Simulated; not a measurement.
Run report: MgTe, phonon calculation

System: MgTe (4 atoms in the cell).
Method: DFT, PBEsol, PAW with the program's default frozen-core files, scalar-relativistic; harmonic phonons by finite displacements, no spin polarisation.

The structure derives from an entry of the Crystallography Open Database. It belongs to a series of runs on one base structure; here: zone-centre phonons by PAW under 10 GPa. Figures and captions count atoms from 1; the log counts them from 0 in places.

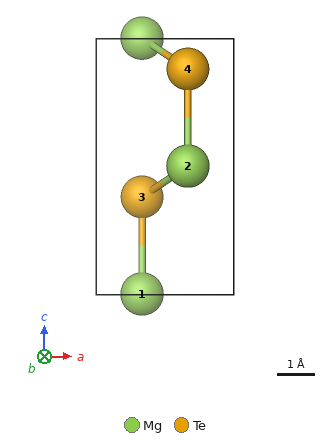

Figure 1. The structure (ball-and-stick view of the cell of the calculation, along the b axis; atoms are numbered from 1 in the order of the input).

### Input
```yaml
crystal:
  lattice:
    - [4.29775275962, 0.0, 0.0]
    - [-2.14887637981, 3.72196306902, 0.0]
    - [0.0, 0.0, 6.91904742066]
  atoms:
    - { symbol: Mg, position: [0.333333333333, 0.666666666667, 0.002750751346] }
    - { symbol: Mg, position: [0.666666666667, 0.333333333333, 0.502750751346] }
    - { symbol: Te, position: [0.333333333333, 0.666666666667, 0.382249248654] }
    - { symbol: Te, position: [0.666666666667, 0.333333333333, 0.882249248654] }
kpoints:
  mp_grid: { grid: [6, 6, 4] }
scf:
  occupations: { method: fixed }
hamiltonian:
  xc: pbesol
  pseudopotentials: { kind: paw }
phonons:
  supercell: [1, 1, 1]
```

Hardware: 1 thread of Intel Xeon (Granite Rapids), 64 GiB of memory available, shared host.

Launch command:
```bash
dft run input.yaml --threads 1 --pin off --max-ram 3072MiB --backend cpu --events-out ev --progress --plain --runs-dir out
```

### Output
```
Engine: dft, x86_64-unknown-linux-gnu
Pseudopotentials: kind: paw
Pseudopotential: Mg, paw, valence charge 10, recommended cutoff 420 eV (normal), Mg.paw
Pseudopotential: Te, paw, valence charge 16, recommended cutoff 420 eV (normal), Te.paw
Functional definition: PBEsol
  exchange = pbesol_x
  correlation = pbesol_c
Crystal: 4 atoms, lattice volume = 110.678 Å³
Basis set: ecut = 420 eV, 2177 PW (Γ), exchange–correlation on 60×60×96 points (8 copies of the dense FFT grid, shifted against one another)
Bands: 32, of which v1, the nominal top of the filled ones, is band 26 counted from 1 (25 counted from 0)
Symmetry: 12 space group operations
k-points: 21 of 144 (time reversal used)
Non-local potential: Mg, projectors of the file, l = 0: 3, l = 1: 2, l = 2: 1
Non-local potential: Te, projectors of the file, l = 0: 2, l = 1: 2, l = 2: 2, l = 3: 2
PAW form: soft (Blöchl's): semilocal exchange-correlation on the pseudo side does not see the compensation charge
PAW frozen core: Mg, regenerated for the run's functional, and the local potential with it (the file was generated under x = pbe(κ = 0.804, μ = 0.2195149727645171), c = pbe(β = 0.06672455060314922))
PAW frozen core: Te, regenerated for the run's functional, and the local potential with it (the file was generated under x = pbe(κ = 0.804, μ = 0.2195149727645171), c = pbe(β = 0.06672455060314922))
PAW one-centre angular grid: Mg, 110 points (default); XC on 64 Gauss nodes
PAW one-centre angular grid: Te, 590 points (default); XC on 64 Gauss nodes
Initial density: superposition of atomic densities (neutral atoms: chi_scale 0, normalization atom), corrected by the library's trained network
Initial wavefunctions: pseudopotential atomic-orbital guess
Functional: x = pbesol(κ = 0.804, μ = 0.12345679012345678), c = pbesol(β = 0.046)
SCF iter   1: F=—  HF=-17629.828589 eV  |F-HF|=—  |Δ(HF+E_count)|=         —  Δρ=2.30e-3  dr2=5.08e-3  ethr=1.77e-3  ⟨swp⟩=5.0  Hψ=2682  notcnv=0  defer=80
preconditioner: auto → Resta (q_TF=auto, 2.406 Å⁻¹)  ε∞=3.3  [insulator: Δε(μ)=2.847 eV  Ē_g=9.255 eV  n_scr=22 (ndim 8)  ℏωp=14.1 eV  f_vac=0.064  ε∞_Penn≈3.3]
SCF iter   2: F=—  HF=-17629.825124 eV  |F-HF|=—  |Δ(HF+E_count)|=   3.46e-3  Δρ=1.14e-3  dr2=1.41e-3  ethr=9.77e-6  ⟨swp⟩=2.3  Hψ=1360  notcnv=0  defer=83
SCF iter   3: F=—  HF=-17629.825123 eV  |F-HF|=—  |Δ(HF+E_count)|=   1.18e-6  Δρ=2.65e-4  dr2=9.84e-5  ethr=2.72e-6  ⟨swp⟩=2.2  Hψ=1186  notcnv=0  defer=83
SCF iter   4: F=—  HF=-17629.825174 eV  |F-HF|=—  |Δ(HF+E_count)|=   5.09e-5  Δρ=1.00e-4  dr2=1.38e-5  ethr=1.89e-7  ⟨swp⟩=2.0  Hψ=1015  notcnv=0  defer=82
SCF iter   5: F=—  HF=-17629.825160 eV  |F-HF|=—  |Δ(HF+E_count)|=   1.39e-5  Δρ=2.80e-5  dr2=8.17e-7  ethr=2.65e-8  ⟨swp⟩=2.0  Hψ=1015  notcnv=0  defer=47
SCF iter   6: F=—  HF=-17629.825164 eV  |F-HF|=—  |Δ(HF+E_count)|=   4.59e-6  Δρ=1.30e-5  dr2=1.60e-7  ethr=1.57e-9  ⟨swp⟩=2.0  Hψ=1183  notcnv=0  defer=37
SCF iter   7: F=—  HF=-17629.825164 eV  |F-HF|=—  |Δ(HF+E_count)|=   1.03e-7  Δρ=2.60e-6  dr2=8.73e-9  ethr=3.08e-10  ⟨swp⟩=2.0  Hψ=1183  notcnv=0  defer=37
SCF iter   8: F=—  HF=-17629.825164 eV  |F-HF|=—  |Δ(HF+E_count)|=   5.90e-9  Δρ=3.96e-7  dr2=1.34e-10  ethr=1.68e-11  ⟨swp⟩=2.0  Hψ=1154  notcnv=0  defer=37
SCF iter   9: F=-17629.825164 eV  HF=-17629.825164 eV  |F-HF|=7.28e-12  |Δ(HF+E_count)|=  4.37e-11  Δρ=9.06e-8  dr2=1.00e-11  ethr=1.00e-12  ⟨swp⟩=12.4  Hψ=3837  notcnv=0
SCF 1 converged in 9 iterations: F = -17629.825164 eV  dr2 = 1.00e-11
  greatest PAW one-centre occupation: 1.000 electrons in one spin orbital (limit 2), on the Mg atom at site 1 (counted from 0), in its partial waves of l = 0
Symmetry: 2 space group operations
k-points: 47 of 144 (time reversal used)
Initial density: handed on by an earlier stage of this run
Initial wavefunctions: those handed on with the density
iter 1 solved again at ethr=6.48e-9 eV; its pass at ethr=3.10e-3 eV (dr2=3.37e-6 eV) is discarded
SCF iter   1: F=—  HF=-17629.825141 eV  |F-HF|=—  |Δ(HF+E_count)|=         —  Δρ=9.96e-5  dr2=8.59e-6  ethr=6.48e-9  ⟨swp⟩=3.0  Hψ=6298  notcnv=0  defer=83
eigensolver tolerance schedule calibrated: the retry pair's looser diagonalisation under-reported the residual by θ = 0.61 (0.11/decade); ethr = c·dr2/N_el runs at the constant in force after the calibration composes with the one it found (an armed cap, an earlier calibration), c = 8.7e-2
preconditioner: auto → Resta (q_TF=auto, 2.406 Å⁻¹)  ε∞=3.3  [insulator: Δε(μ)=2.865 eV  Ē_g=9.261 eV  n_scr=22 (ndim 8)  ℏωp=14.1 eV  f_vac=0.057  ε∞_Penn≈3.3]
SCF iter   2: F=—  HF=-17629.825142 eV  |F-HF|=—  |Δ(HF+E_count)|=   3.83e-7  Δρ=5.09e-5  dr2=1.83e-6  ethr=6.48e-9  ⟨swp⟩=2.0  Hψ=2421  notcnv=0  defer=79
SCF iter   3: F=—  HF=-17629.825142 eV  |F-HF|=—  |Δ(HF+E_count)|=   2.26e-7  Δρ=7.04e-6  dr2=5.10e-8  ethr=3.08e-9  ⟨swp⟩=2.0  Hψ=2416  notcnv=0  defer=77
SCF iter   4: F=—  HF=-17629.825142 eV  |F-HF|=—  |Δ(HF+E_count)|=   1.85e-8  Δρ=1.93e-6  dr2=7.05e-9  ethr=8.56e-11  ⟨swp⟩=2.0  Hψ=2416  notcnv=0  defer=77
SCF iter   5: F=—  HF=-17629.825142 eV  |F-HF|=—  |Δ(HF+E_count)|=   1.76e-9  Δρ=5.59e-7  dr2=5.43e-10  ethr=1.18e-11  ⟨swp⟩=2.7  Hψ=2166  notcnv=0  defer=77
SCF iter   6: F=—  HF=-17629.825142 eV  |F-HF|=—  |Δ(HF+E_count)|=  6.18e-11  Δρ=1.75e-7  dr2=3.97e-11  ethr=1.00e-12  ⟨swp⟩=2.0  Hψ=2185  notcnv=0  defer=77
SCF iter   7: F=-17629.825142 eV  HF=-17629.825142 eV  |F-HF|=1.09e-11  |Δ(HF+E_count)|=  7.28e-12  Δρ=4.35e-8  dr2=2.15e-12  ethr=1.00e-12  ⟨swp⟩=6.2  Hψ=6949  notcnv=0
SCF 2 converged in 7 iterations: F = -17629.825142 eV  dr2 = 2.15e-12
  greatest PAW one-centre occupation: 1.000 electrons in one spin orbital (limit 2), on the Mg atom at site 0 (counted from 0), in its partial waves of l = 0
iter 1 solved again at ethr=1.23e-12 eV; its pass at ethr=3.10e-3 eV (dr2=6.41e-10 eV) is discarded
SCF iter   1: F=—  HF=-17629.825140 eV  |F-HF|=—  |Δ(HF+E_count)|=         —  Δρ=1.46e-6  dr2=8.17e-10  ethr=1.23e-12  ⟨swp⟩=3.0  Hψ=7212  notcnv=0  defer=76
preconditioner: auto → Resta (q_TF=auto, 2.406 Å⁻¹)  ε∞=3.3  [insulator: Δε(μ)=2.862 eV  Ē_g=9.261 eV  n_scr=22 (ndim 8)  ℏωp=14.1 eV  f_vac=0.057  ε∞_Penn≈3.3]
SCF iter   2: F=—  HF=-17629.825140 eV  |F-HF|=—  |Δ(HF+E_count)|=   5.88e-7  Δρ=8.34e-7  dr2=2.53e-10  ethr=1.23e-12  ⟨swp⟩=3.1  Hψ=3751  notcnv=0  defer=76
SCF iter   3: F=—  HF=-17629.825140 eV  |F-HF|=—  |Δ(HF+E_count)|=  4.37e-11  Δρ=5.21e-7  dr2=9.99e-11  ethr=1.00e-12  ⟨swp⟩=1.0  Hψ=1428  notcnv=0  defer=76
SCF iter   4: F=-17629.825140 eV  HF=-17629.825140 eV  |F-HF|=0.00e0  |Δ(HF+E_count)|=  6.55e-11  Δρ=5.08e-8  dr2=1.42e-12  ethr=1.00e-12  ⟨swp⟩=5.8  Hψ=7167  notcnv=0
SCF 3 converged in 4 iterations: F = -17629.825140 eV  dr2 = 1.42e-12
iter 1 solved again at ethr=4.78e-9 eV; its pass at ethr=3.10e-3 eV (dr2=2.48e-6 eV) is discarded
SCF iter   1: F=—  HF=-17629.825139 eV  |F-HF|=—  |Δ(HF+E_count)|=         —  Δρ=7.75e-5  dr2=4.80e-6  ethr=4.78e-9  ⟨swp⟩=4.0  Hψ=7392  notcnv=0  defer=129
SCF iter   2: F=—  HF=-17629.825140 eV  |F-HF|=—  |Δ(HF+E_count)|=   9.08e-7  Δρ=4.30e-5  dr2=1.59e-6  ethr=4.78e-9  ⟨swp⟩=2.2  Hψ=2510  notcnv=0  defer=127
SCF iter   3: F=—  HF=-17629.825139 eV  |F-HF|=—  |Δ(HF+E_count)|=   2.90e-7  Δρ=3.60e-6  dr2=1.57e-8  ethr=3.06e-9  ⟨swp⟩=2.0  Hψ=1711  notcnv=0  defer=127
SCF iter   4: F=—  HF=-17629.825139 eV  |F-HF|=—  |Δ(HF+E_count)|=   4.38e-9  Δρ=1.38e-6  dr2=1.67e-9  ethr=3.02e-11  ⟨swp⟩=2.0  Hψ=2359  notcnv=0  defer=127
SCF iter   5: F=—  HF=-17629.825139 eV  |F-HF|=—  |Δ(HF+E_count)|=   1.01e-9  Δρ=2.74e-7  dr2=1.49e-10  ethr=3.21e-12  ⟨swp⟩=2.0  Hψ=2255  notcnv=0  defer=127
SCF iter   6: F=—  HF=-17629.825139 eV  |F-HF|=—  |Δ(HF+E_count)|=  8.00e-11  Δρ=9.34e-8  dr2=1.35e-11  ethr=1.00e-12  ⟨swp⟩=2.4  Hψ=1954  notcnv=0  defer=127
SCF iter   7: F=-17629.825139 eV  HF=-17629.825139 eV  |F-HF|=3.64e-12  |Δ(HF+E_count)|=  7.28e-12  Δρ=2.97e-8  dr2=1.45e-12  ethr=1.00e-12  ⟨swp⟩=6.0  Hψ=6483  notcnv=0
SCF 4 converged in 7 iterations: F = -17629.825139 eV  dr2 = 1.45e-12
iter 1 solved again at ethr=1.60e-12 eV; its pass at ethr=3.10e-3 eV (dr2=8.31e-10 eV) is discarded
SCF iter   1: F=—  HF=-17629.825139 eV  |F-HF|=—  |Δ(HF+E_count)|=         —  Δρ=1.33e-6  dr2=7.32e-10  ethr=1.60e-12  ⟨swp⟩=4.0  Hψ=7322  notcnv=0  defer=76
SCF iter   2: F=—  HF=-17629.825140 eV  |F-HF|=—  |Δ(HF+E_count)|=   1.04e-6  Δρ=6.81e-7  dr2=1.68e-10  ethr=1.41e-12  ⟨swp⟩=3.1  Hψ=3750  notcnv=0  defer=76
SCF iter   3: F=—  HF=-17629.825140 eV  |F-HF|=—  |Δ(HF+E_count)|=  3.64e-11  Δρ=4.63e-7  dr2=7.88e-11  ethr=1.00e-12  ⟨swp⟩=1.0  Hψ=1429  notcnv=0  defer=76
SCF iter   4: F=-17629.825140 eV  HF=-17629.825140 eV  |F-HF|=3.64e-12  |Δ(HF+E_count)|=  5.09e-11  Δρ=3.89e-8  dr2=1.35e-12  ethr=1.00e-12  ⟨swp⟩=5.7  Hψ=7188  notcnv=0
SCF 5 converged in 4 iterations: F = -17629.825140 eV  dr2 = 1.35e-12
SCF converged after 9 iterations
Free energy (F): -17629.825164 eV
Harris-Foulkes:  -17629.825164 eV  (|F-HF|=7.28e-12)
Internal energy: -17629.825164 eV  (E = F + TS)
E sigma→0 (E₀):  -17629.825164 eV
Fermi energy:    6.413436 eV
--- Per-component energies (eV) ---
  E_band       = -1232.804603
  E_kinetic    = 521.366732
  E_local      = -6171.247763  (includes V_loc(G=0)·N_el)
  E_nonlocal   = -421.192101
  E_hartree    = 2970.415659
  E_xc         = -308.166517
  E_vxc        = -288.208802  (∫ρ·V_xc dr)
  E_paw        = -9732.415274  (= ΣΔE_a)
  E_vpaw       = -814.353677  (= ΣTr[D̂ρ^β])
  E_aug_tail   = -0.000414  (compensation charges beyond the density's cutoff)
  E_ewald      = -4489.452842
  E_core_change = 0.867355  (= ΣΔE_core)
  E_smearing   = -0.000000  (= −TS)
  E_closure    = 0.000000  (closes the sum)
  Σ components = -17629.825164   (vs F -17629.825164, Δ=0.00e0)
--- Forces (eV/Å), atoms counted from 1 ---
  atom   1  Mg     0.00000000    -0.00000000     0.00038332
  atom   2  Mg    -0.00000000     0.00000000     0.00038332
  atom   3  Te    -0.00000000     0.00000000    -0.00038255
  atom   4  Te    -0.00000000    -0.00000000    -0.00038255
  max |Σ_I F_I| component: 1.54e-6 eV/Å
--- Band table (eV; the first three rows and the last of 21) ---
  k-point 0: bands = ["-68.1086", "-68.1085", "-35.0569", "-35.0567", "-35.0554", "-35.0554", "-35.0554", "-35.0554", "-28.8748", "-28.8748", "-28.8747", "-28.8747", "-28.8745", "-28.8733", "-28.8595", "-28.8595", "-28.8583", "-28.8583", "-4.7260", "-3.7675", "2.2775", "5.6680", "5.6680", "6.3056", "6.3056", "6.4134", "9.6005", "9.6437", "11.7512", "11.7512", "12.3586", "12.8983"]
  k-point 1: bands = ["-68.1086", "-68.1085", "-35.0569", "-35.0567", "-35.0554", "-35.0554", "-35.0554", "-35.0554", "-28.8747", "-28.8747", "-28.8747", "-28.8747", "-28.8743", "-28.8735", "-28.8593", "-28.8593", "-28.8584", "-28.8584", "-4.6117", "-3.9427", "2.7402", "5.4573", "5.7521", "5.7521", "6.2018", "6.2018", "9.7929", "10.3448", "11.7495", "11.7495", "12.1433", "12.5090"]
  k-point 2: bands = ["-68.1086", "-68.1086", "-35.0568", "-35.0568", "-35.0554", "-35.0554", "-35.0554", "-35.0554", "-28.8747", "-28.8747", "-28.8747", "-28.8747", "-28.8739", "-28.8739", "-28.8588", "-28.8588", "-28.8588", "-28.8588", "-4.3061", "-4.3061", "3.9338", "3.9338", "5.9671", "5.9671", "5.9671", "5.9671", "10.2854", "10.2854", "11.9798", "11.9798", "11.9798", "11.9798"]
  k-point 20: bands = ["-68.1085", "-68.1085", "-35.0567", "-35.0567", "-35.0555", "-35.0555", "-35.0554", "-35.0554", "-28.8760", "-28.8760", "-28.8748", "-28.8748", "-28.8726", "-28.8726", "-28.8587", "-28.8587", "-28.8587", "-28.8587", "-3.5647", "-3.5647", "2.7102", "2.7102", "3.7385", "3.7385", "5.6069", "5.6069", "10.4049", "10.4049", "11.4527", "11.4527", "13.7140", "13.7140"]
--- Phonons: 4 displaced members + reference (amplitude 0.0025 Å, Σ member SCF iterations 22) ---
  symmetry images taken by strict's conditions (phonons.symmetry_images: auto; settled by no image being taken that strict refuses)
  ASR residual: 1.756e-4 → 0.000e0 eV/Å²; symmetrization residual: 1.443e-4 eV/Å²
  largest component of a force at the reference: 3.8e-4 eV/Å
  ASR residual per site (eV/Å²): 1.04e-4 1.04e-4 1.76e-4 1.76e-4
  Γ frequencies (cm⁻¹): -22.48 -22.48 0.00 0.00 0.00 125.16 299.74 312.36 312.36 314.41 314.41 323.54
  density of states and harmonic sums: on the 17×17×9 q-mesh, interpolated from the force constants of a 1×1×1 supercell (no non-analytic term)
  largest difference from the sums on the solved wave vectors: F 9.24e-1 eV, S 1.35e-3 and C_V 4.28e-4 eV/K
  zero-point energy: 0.146953 eV/cell   skipped modes (ω ≤ 0): 27, of them read as no rigid motion or as one in doubt: 24 (3.614e-2 modes/cell left out, lowest -22.48 cm⁻¹)   left out of the sums: 3.11e-3 of the cell's modes: C_V's classical limit lies that fraction below 3 k_B per atom; for a crystal, a wire or a layer, F and S can be off by more, and a phonons.interpolated_qmesh denser along its periods is the remedy for the sampling
```

### Summary

| quantity | value |
| --- | --- |
| outcome | converged |
| space group (tolerance 0.01 Å) | P6₃mc (186) |
| electrons treated | 52 |
| free energy | −17629.8252 eV |
| Fermi energy | 6.413 eV |
| gap on the k-point mesh | 2.86 eV |
| largest force (length of the vector) | under 0.001 eV/Å |
| wall time | 24 s |
| peak memory | 0.48 GiB |
